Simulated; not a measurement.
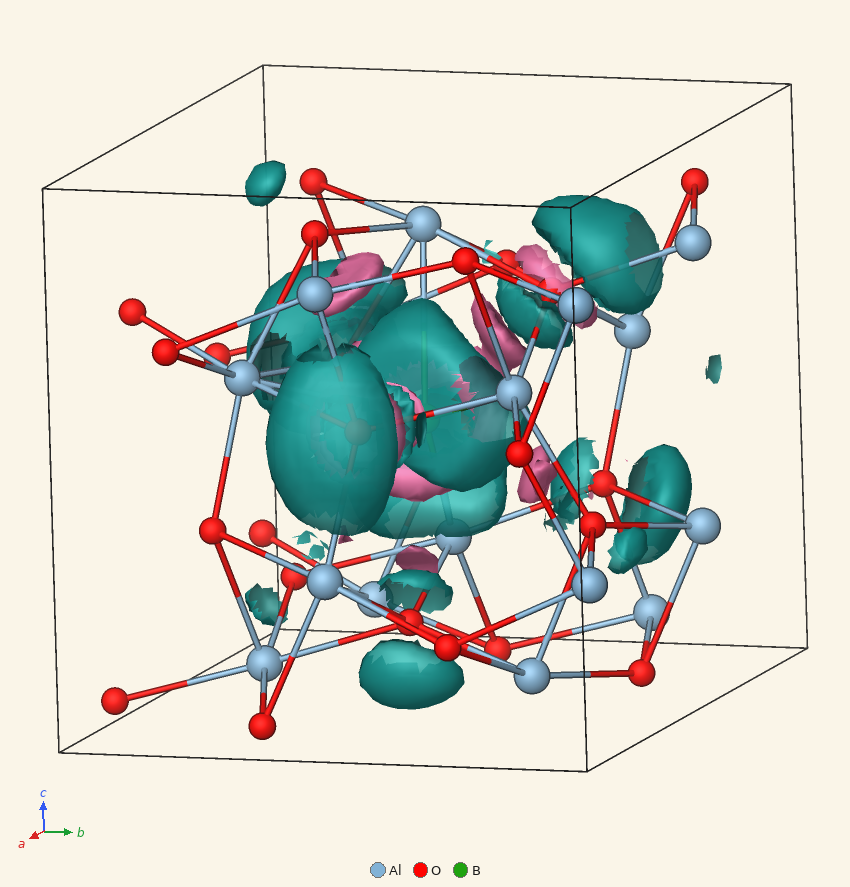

*Interstitial B in Al2O3 (40-site supercell, charge +1 at the neutral defect's positions). Change of density from the neutral defect, for each electron removed, positive where density is lost: teal surfaces at +0.01 and pink ones at −0.01 1/Å³, in the supercell (defect at the centre) seen slightly off an axis (the regions close to the nuclei are left out). Cores are masked to 0.8 Å (Al), 0.6 Å (O) and 0.7 Å (B).*

Host space group R-3c; k mesh 3×3×3, Gaussian smearing of 0.05 eV; spin-polarised; the charge is compensated by a uniform background, with no correction for the cell's size. The B atom has relaxed 0.9 Å away from where it was put; distances are from its end position. Periodic copies of the defect are only 7.0 Å apart, so its states may overlap. The defect started at one place with small seeded moments; other sites and spin states weren't tried.

Computed with an electronic-structure code, DFT PBE, scalar-relativistic, plane waves, PAW.

Core electrons are frozen (PAW), so the fields are smoothed inside the atomic spheres.

> Where does the charge come from or go?

The map is the change of the whole density, so it holds the host's screening as well as the carrier: about 50 % of it stands above the even share that like atoms far from the site hold, and about 30 % lies on the two atoms within 1.7 Å of the site, out of 41. The largest shares are on the B atom at the site (20 %), one O atom 1.4 Å from the site (10 %) and two O atoms 2.3 Å from the site (15 % together). Shares are sums over atomic cells sized by the Bader volumes. The moment goes from 1.0 to 0.0 μB. The moment changes by about one μB, so the electron removed is of one spin; this alone doesn't say whether it belongs to the defect or to a host band.

Timing: 4 timed runs behind this (inputs of 40 to 41 atoms) took 9.4 s to 14 min of wall time each, on 4 threads of Arm Neoverse N1. Launch command: `dft run input.yaml --threads 4 --pin off --max-ram 10240MiB --backend cpu --events-out ev --progress --plain --runs-dir out`. The machines were shared, and the program was a development build.
